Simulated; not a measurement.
# BH4NOTe: reading failed and doubtful runs

Aim: try 3 inputs for BH4NOTe as typed, read how each ends, and find what has to change.

Program: an electronic-structure code, Gaussian basis. Level of theory: the settings change from run to run. These are calculated values, not measurements.

## Step 1: The relaxed structure

The structure was relaxed beforehand with PBE0-D4 in a triple-zeta def2 set. Te takes a core potential in def2 sets; no spin-orbit term is included.

SMILES `NB(O)[TeH]`, 8 atoms, charge 0, spin multiplicity 1.

Atoms are counted from 1 here; the program's logs count them from 0.

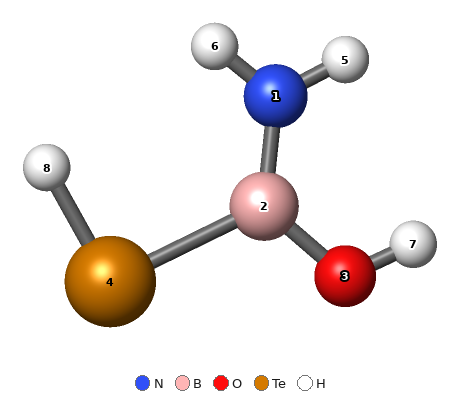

The geometry (nitrogen blue, boron pink, oxygen red, tellurium orange, hydrogen white); atoms are numbered from 1 in the order of the file.

## Step 2: Try 1

Input file in.yaml:

```yaml
crystal:
  periodic: [false, false, false]
  atoms:
    - {symbol: N, position_ang: [-0.284655, 0.953714, -0.109776]}
    - {symbol: B, position_ang: [0.381740, -0.267672, 0.058691]}
    - {symbol: O, position_ang: [1.728516, -0.394100, 0.242956]}
    - {symbol: Te, position_ang: [-0.685665, -2.178689, 0.046846]}
    - {symbol: H, position_ang: [0.182431, 1.845335, -0.108169]}
    - {symbol: H, position_ang: [-1.276758, 1.017693, -0.243757]}
    - {symbol: H, position_ang: [2.211703, 0.435946, 0.250381]}
    - {symbol: H, position_ang: [-2.165209, -1.469328, -0.192971]}
basis:
  gaussian: {orbitals: cc-pVTZ-rifit}
total_charge: -1
magnetization: {spin_polarized: true, initial_magnetization: 1}
hamiltonian: {xc: {name: wB97X-V}}
```

Launch:

```bash
> dft run in.yaml --threads 2 --pin off --events-out ev --progress --plain --max-ram 4352MiB
```

The program printed:

```text
Functional definition: wB97X-V
  name "wB97X-V"
  cite "Mardirossian & Head-Gordon, Phys. Chem. Chem. Phys. 16, 9904 (2014) doi:10.1039/C3CP54374A"
  cite "Becke, J. Chem. Phys. 107, 8554 (1997) doi:10.1063/1.475007"
  cite "Vydrov & Van Voorhis, J. Chem. Phys. 133, 244103 (2010) doi:10.1063/1.3521275"
  parameter omega = 0.3/bohr
  parameter cx = 0.167
  parameter cx1 = 0.603
  parameter cx2 = 1.194
  parameter css0 = 0.556
  parameter css1 = -0.257
  parameter cos0 = 1.219
  parameter cos1 = -1.850
  parameter b = 6.0
  parameter c = 0.01
  exchange = spin_sum(e_x_unif_sr(omega)*poly(b97_u_x, 1 - cx, cx1, cx2)) + cx*exact_x_sr(omega) + exact_x_lr(omega)
  correlation = spin_sum(e_c_pw_same_spin*poly(b97_u_same, css0, css1))
      + integral(e_c_pw_opposite_spin*poly(b97_u_opposite, cos0, cos1)) + vv10(b, c)
Error: <dir> the basis set cc-pVTZ-RIFIT has no functions for Te
```

It took 0.1 s on 2 threads of AMD EPYC 7R43, shared host.

What is wrong: Refused before any calculation. The basis set is misnamed or doesn't suit the job. It also asks for charge -1 and multiplicity 2, another species or state than the molecule above. Fix: name an orbital basis set that the library holds for every element here, and set charge and spin to those of the species named.

## Step 3: Try 2

Input file in.yaml:

```yaml
crystal:
  periodic: [false, false, false]
  atoms:
    - {symbol: N, position_ang: [-0.284655, 0.953714, -0.109776]}
    - {symbol: B, position_ang: [0.381740, -0.267672, 0.058691]}
    - {symbol: O, position_ang: [1.728516, -0.394100, 0.242956]}
    - {symbol: Te, position_ang: [-0.685665, -2.178689, 0.046846]}
    - {symbol: H, position_ang: [0.182431, 1.845335, -0.108169]}
    - {symbol: H, position_ang: [-1.276758, 1.017693, -0.243757]}
    - {symbol: H, position_ang: [2.211703, 0.435946, 0.250381]}
    - {symbol: H, position_ang: [-2.165209, -1.469328, -0.192971]}
basis:
  gaussian: {orbitals: cc-pVTZ-PP}
hamiltonian: {xc: {name: PBEsol}, pseudopotentials: {relativity: scalar}}
output: {forces: true}
```

Same command.

The program printed:

```text
Functional definition: PBEsol
  name "PBEsol"
  cite "Perdew et al., Phys. Rev. Lett. 100, 136406 (2008) doi:10.1103/PhysRevLett.100.136406"
  cite "Perdew, Burke & Ernzerhof, Phys. Rev. Lett. 77, 3865 (1996) doi:10.1103/PhysRevLett.77.3865"
  parent pbesol
  exchange = pbesol_x
  correlation = pbesol_c
Error: <dir> the basis set cc-pVTZ-PP has no functions for N
```

It took 0.1 s on 2 threads of AMD EPYC 7R43, shared host.

What is wrong: Refused before any calculation. The basis set is misnamed or doesn't suit the job. Cure: name an orbital basis set that the library holds for every element here.

## Step 4: Try 3

Input file in.yaml:

```yaml
crystal:
  periodic: [false, false, false]
  atoms:
    - {symbol: N, position_ang: [-0.284655, 0.953714, -0.109776]}
    - {symbol: B, position_ang: [0.381740, -0.267672, 0.058691]}
    - {symbol: O, position_ang: [1.728516, -0.394100, 0.242956]}
    - {symbol: Te, position_ang: [-0.685665, -2.178689, 0.046846]}
    - {symbol: H, position_ang: [0.182431, 1.845335, -0.108169]}
    - {symbol: H, position_ang: [-1.276758, 1.017693, -0.243757]}
    - {symbol: H, position_ang: [-2.115209, -1.469328, -0.192971]}
    - {symbol: H, position_ang: [-2.165209, -1.469328, -0.192971]}
basis:
  gaussian: {orbitals: def2-mTZVPP}
hamiltonian: {xc: {name: PBE0}, dispersion: d3bj}
accuracy: high
```

The command is unchanged.

The program printed:

```text
Functional definition: PBE0
  name "PBE0"
  cite "Adamo & Barone, J. Chem. Phys. 110, 6158 (1999) doi:10.1063/1.478522"
  cite "Perdew, Burke & Ernzerhof, Phys. Rev. Lett. 77, 3865 (1996) doi:10.1103/PhysRevLett.77.3865"
  parent pbe
  parameter a = 0.25
  parameter kappa = 0.804
  parameter beta = 0.06672455060314922
  exchange = (1 - a)*pbe_x(kappa = kappa, mu = beta*pi^2/3) + a*exact_x
  correlation = pbe_c(beta = beta)
2523 factors; integrals over basis functions are off by at most 3.8e-9 eV
mean field evaluation 1: about -11307.2953 eV, gradient 8.3e1 eV
mean field evaluation 2: about -11081.8189 eV, gradient 2.3e2 eV
mean field evaluation 4: about -11315.4862 eV, gradient 5.6e1 eV
mean field evaluation 8: about -11321.7453 eV, gradient 5.4e-1 eV
mean field evaluation 16: about -11322.0562 eV, gradient 1.6e-3 eV
mean field -11322.05615372 eV, -416.0778892838 hartree, gradient 2.7e-8 eV, S^2 0.000000; 0 other end points of the search recorded, 0 dependent functions left out
reference -11322.05615639 eV, -416.0778893821 hartree; 24, 24 occupied and 99, 99 virtual orbitals, 2523 factors
Total energy: -11322.20884273 eV, -416.0835005014 hartree
```

Wall time 6 s (2 threads of AMD EPYC 7R43, shared host); peak memory 0.54 GiB.

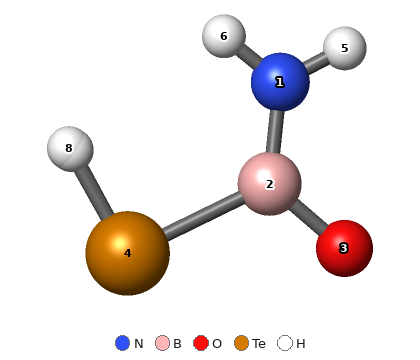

The geometry of this input.

What is wrong: It ended without an error, which proves nothing about the input. One atom was put on top of another. The shortest distance is 0.05 Å (H7–H8), against 0.96 Å in the relaxed molecule. Its energy is no property of the relaxed molecule. Cure: restore the atom's position.

## Step 5: How the tries ended

| try | level | ended | cause | time |
| --- | --- | --- | --- | --- |
| 1 | wB97X-V/cc-pVTZ-rifit | refused | the basis set is misnamed or doesn't suit the job | 0.1 s |
| 2 | PBEsol/cc-pVTZ-PP | refused | the basis set is misnamed or doesn't suit the job | 0.1 s |
| 3 | PBE0/def2-mTZVPP | converged | one atom was put on top of another | 6 s |

**Reading.** 2 refused, 1 converged. A refusal costs next to no computing time. The dangerous case is the input that converges on a wrong geometry, charge, spin, basis or grid: often only a look at the input shows it.
